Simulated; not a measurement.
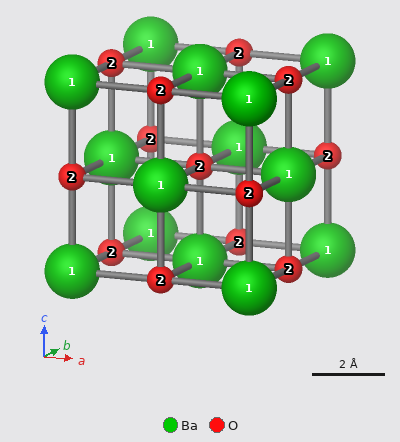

The input geometry (ball-and-stick view of the cell 4 times as large as that of the calculation, set on its symmetry axes, seen slightly off an axis; atoms are numbered from 1 in the order of the input).

**Single-point calculation, with input and output: BaO**

System: BaO (Fm-3m, 2 atoms in the cell).
Method: DFT, PBE, plane waves, PAW, no spin polarisation.

The structure derives from an entry of the Crystallography Open Database. Figures and captions count atoms from 1; the log counts them from 0 in places.

**Output**
```
scf.n_extra_bands = 2 over 8 filled bands (N_el = 16.0): the run solves 10 bands
Ba: output.efg is read without spin–orbit coupling, which moves field gradients at and beside such atoms by some per cent and up to a factor of two; PAW files take it under magnetization.noncollinear and magnetization.spin_orbit
Engine: dft, x86_64-unknown-linux-gnu
Pseudopotentials: kind: paw
Pseudopotential: Ba, paw, valence charge 10, recommended cutoff 420 eV (normal), Ba.paw
Pseudopotential: O, paw, valence charge 6, recommended cutoff 420 eV (normal), O.paw
Functional definition: PBE
  parameter kappa = 0.804
  parameter beta = 0.06672455060314922
  exchange = pbe_x(kappa = kappa, mu = beta*pi^2/3)
  correlation = pbe_c(beta = beta)
Crystal: 2 atoms, lattice volume = 40.346 Å³
Basis set: ecut = 420 eV, 749 PW (Γ), exchange–correlation on 54×54×54 points (8 copies of the dense FFT grid, shifted against one another)
Bands: 10, of which v1, the nominal top of the filled ones, is band 8 counted from 1 (7 counted from 0)
Symmetry: 48 space group operations
Space group: Fm-3m (ITA 225), of the structure as read, at distance tolerance 3.4e-5 Å
k-points: 29 of 512
Non-local potential: Ba, projectors of the file, l = 0: 3, l = 1: 2, l = 2: 2, l = 3: 2
Non-local potential: O, projectors of the file, l = 0: 2, l = 1: 2, l = 2: 1
PAW form: soft (Blöchl's): semilocal exchange-correlation on the pseudo side does not see the compensation charge
PAW one-centre angular grid: Ba, 194 points (default); XC on 64 Gauss nodes
PAW one-centre angular grid: O, 110 points (default); XC on 64 Gauss nodes
Initial density: superposition of atomic densities (neutral atoms: chi_scale 0, normalization atom), corrected by the library's trained network
Initial wavefunctions: pseudopotential atomic-orbital guess
Functional: x = pbe(κ = 0.804, μ = 0.2195149727645171), c = pbe(β = 0.06672455060314922)
SCF iter   1: F=—  HF=-6519.496833 eV  |F-HF|=—  |Δ(HF+E_count)|=         —  Δρ=5.64e-4  dr2=5.54e-5  ethr=1.77e-3  ⟨swp⟩=7.4  Hψ=2428  notcnv=0
preconditioner: auto → none  [insulator: Δε(μ)=1.841 eV  Ē_g=12.193 eV  σ=0.020 eV  W_gap=1.00  n_scr=14 (ndim 8)  ℏωp=21.9 eV  f_vac=0.000  D(μ)=0.00/eV (n_scr^D=0)  ε∞_Penn≈4.2]
SCF iter   2: F=—  HF=-6519.497110 eV  |F-HF|=—  |Δ(HF+E_count)|=   2.77e-4  Δρ=4.26e-4  dr2=8.16e-5  ethr=3.46e-7  ⟨swp⟩=2.1  Hψ=792  notcnv=0
SCF iter   3: F=—  HF=-6519.497155 eV  |F-HF|=—  |Δ(HF+E_count)|=   4.49e-5  Δρ=3.82e-4  dr2=3.07e-5  ethr=3.46e-7  ⟨swp⟩=2.0  Hψ=485  notcnv=0
SCF iter   4: F=—  HF=-6519.497191 eV  |F-HF|=—  |Δ(HF+E_count)|=   3.53e-5  Δρ=2.50e-4  dr2=2.17e-5  ethr=1.92e-7  ⟨swp⟩=1.6  Hψ=385  notcnv=0
SCF iter   5: F=—  HF=-6519.497189 eV  |F-HF|=—  |Δ(HF+E_count)|=   1.30e-6  Δρ=3.75e-5  dr2=6.66e-7  ethr=1.35e-7  ⟨swp⟩=2.0  Hψ=389  notcnv=0
SCF iter   6: F=-6519.497189 eV  HF=-6519.497189 eV  |F-HF|=1.34e-8  |Δ(HF+E_count)|=   4.22e-9  Δρ=6.03e-6  dr2=1.85e-8  ethr=6.25e-10  ⟨swp⟩=3.2  Hψ=1216  notcnv=0
SCF 1 converged in 6 iterations: F = -6519.497189 eV  dr2 = 1.85e-8
  greatest PAW one-centre occupation: 0.955 electrons in one spin orbital (limit 2), on the Ba atom at site 0 (counted from 0), in its partial waves of l = 0
```

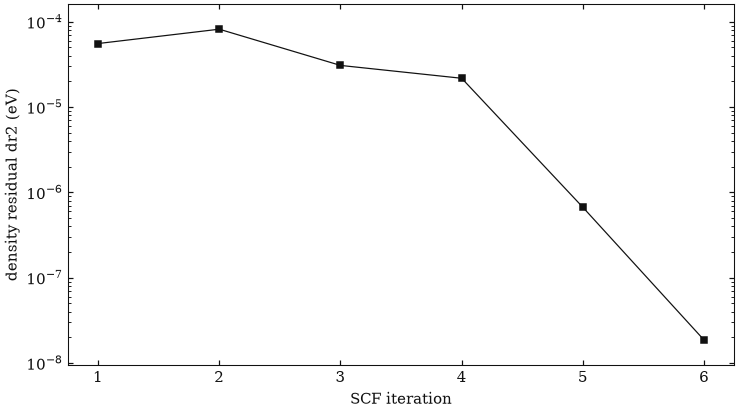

Convergence of the self-consistent field: density residual dr2 against the SCF iteration. The residual falls almost steadily, with no more than small rises.

```
SCF converged after 6 iterations
Free energy (F): -6519.497189 eV
Harris-Foulkes:  -6519.497189 eV  (|F-HF|=1.34e-8)
Internal energy: -6519.497189 eV  (E = F + TS)
E sigma→0 (E₀):  -6519.497189 eV
Fermi energy:    10.250300 eV
--- Per-component energies (eV) ---
  E_band       = -4.200536
  E_kinetic    = 346.870293
  E_local      = -539.912943  (includes V_loc(G=0)·N_el)
  E_nonlocal   = 105.261230
  E_hartree    = 194.011601
  E_xc         = -244.601624
  E_vxc        = -233.371048  (∫ρ·V_xc dr)
  E_paw        = -5383.616591  (= ΣΔE_a)
  E_vpaw       = -71.076365  (= ΣTr[D̂ρ^β])
  E_aug_tail   = 0.002396  (compensation charges beyond the density's cutoff)
  E_ewald      = -997.511553
  E_smearing   = -0.000000  (= −TS)
  E_closure    = 0.000000  (closes the sum)
  Σ components = -6519.497189   (vs F -6519.497189, Δ=0.00e0)
--- Forces (eV/Å), atoms counted from 1 ---
  atom   1  Ba    -0.00000000     0.00000000    -0.00000000
  atom   2  O      0.00000000    -0.00000000     0.00000000
  max |Σ_I F_I| component: 1.86e-29 eV/Å
--- Stress (GPa, compression-positive) ---
        5.714224       0.000000      -0.000000
        0.000000       5.714224       0.000000
        0.000000      -0.000000       5.714224
  P = ⅓ Tr σ = 5.7142 GPa (57.142 kbar)
--- PAW observables at the nuclei: V_zz in 10²¹ V/m², potentials from the cell's mean, atoms counted from 1 ---
  atom   1  Ba V_zz =    +0.000000   η = 0.0000   by run symmetry: forbidden
            electrostatic potential = -9626.876892 V   contact ρ = 2065466.654842 e/Å³
  atom   2  O  V_zz =    -0.000000   η = 0.0000   by run symmetry: forbidden
            electrostatic potential = -628.438455 V   contact ρ = 2158.156964 e/Å³
--- Band table (eV; the first three rows and the last of 29) ---
  k-point 0: bands = ["-16.5115", "-5.8578", "-0.9199", "-0.9199", "-0.9199", "8.7134", "8.7134", "8.7134", "13.1434", "14.0269"]
  k-point 1: bands = ["-16.4665", "-5.9839", "-0.9618", "-0.9397", "-0.9397", "8.3975", "8.5179", "8.5179", "13.6923", "13.9052"]
  k-point 2: bands = ["-16.3546", "-6.2895", "-1.0562", "-0.9863", "-0.9863", "7.7983", "8.0999", "8.0999", "13.6656", "15.0621"]
  k-point 28: bands = ["-16.0961", "-6.3273", "-2.1582", "-2.1582", "-0.9935", "7.7498", "9.0627", "9.0627", "13.8221", "13.8221"]
```

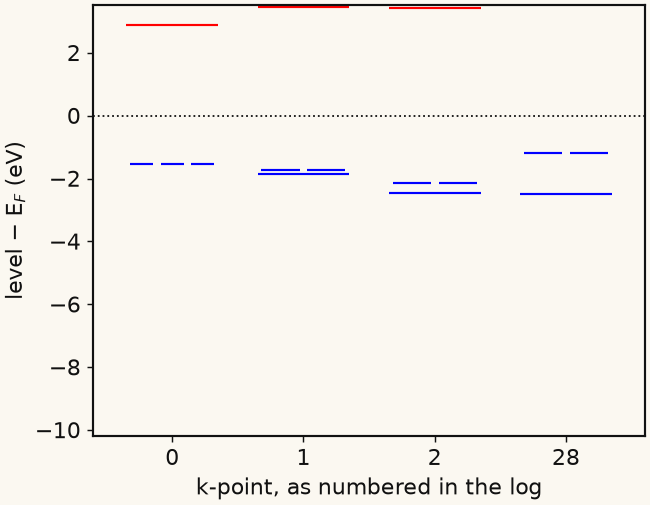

Kohn–Sham levels near the Fermi level (dotted) at the few k-points that the log prints; levels within 0.02 eV of each other stand side by side. Among these points the highest filled and lowest empty levels are 4.08 eV apart; the gap on the full mesh, 1.86 eV, has an edge at a point that isn't printed.

The run was set up as follows.

**Input**
```yaml
crystal:
  lattice:
    - [0.0, 2.7222203229, 2.7222203229]
    - [2.7222203229, 0.0, 2.7222203229]
    - [2.7222203229, 2.7222203229, 0.0]
  atoms:
    - { symbol: Ba, position: [0.0, 0.0, 0.0] }
    - { symbol: O, position: [0.5, 0.5, 0.5] }
kpoints:
  mp_grid: { grid: [8, 8, 8] }
scf:
  occupations: { method: fermi_dirac, width: 0.02 }
  n_extra_bands: 2
hamiltonian:
  xc: pbe
  pseudopotentials: { kind: paw }
output:
  forces: true
  stress: true
  eigenvalues: true
  efg: { contact_densities: true }
```

Launch command:
```bash
dft run input.yaml --threads 1 --pin off --max-ram 2048MiB --backend cpu --events-out ev --progress --plain --runs-dir out
```

**Summary**

| quantity | value |
| --- | --- |
| outcome | converged |
| space group (tolerance 0.01 Å) | Fm-3m (225) |
| electrons treated | 16 |
| free energy | −6519.4972 eV |
| Fermi energy | 10.250 eV |
| gap on the k-point mesh | 1.86 eV |
| pressure | 5.71 GPa |
| largest force (length of the vector) | under 0.001 eV/Å |
| hardware | 1 thread of Intel Xeon (Sapphire Rapids), 192 GiB of memory available, shared host |
| wall time | 5.5 s |
| peak memory | 0.39 GiB |

**Remarks**

Settings chosen away from the usual ones: scf.n_extra_bands = 2. Warnings of the run: the field gradients leave out spin–orbit coupling. The cell is under a pressure of 5.7 GPa at this level, so it is not at its equilibrium volume.
